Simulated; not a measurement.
# Te on the F site in BaLiF₃: how the atoms around it move

Te on the F site in BaLiF₃, a crystal with space group Pm3̄m: charge state −1, in a supercell of 80 atoms. The atoms were relaxed with PBEsol.

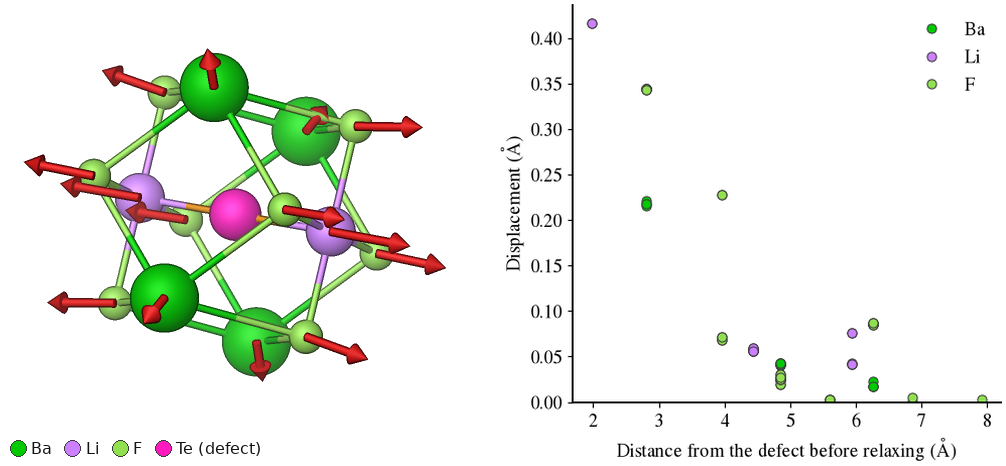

Left: the surroundings of the defect before relaxing, with arrows 4 times as long as the displacements. Right: how far each other atom moves.

The nearest neighbours of the Te atom are two Li. Their distance from it grows from 1.98 to 2.40 Å on average. The largest displacement of another atom is 0.42 Å; beyond 5.6 Å, half the shortest distance between a defect and its periodic image, no atom moves by more than 0.09 Å.

The run (relaxation of atoms, PBEsol, Ba16Li16TeF47, 80 atoms, charge -1, k-mesh 1×1×1, cutoff 420 eV) took 3.5 min on 4 threads of Arm Neoverse N1, shared host.
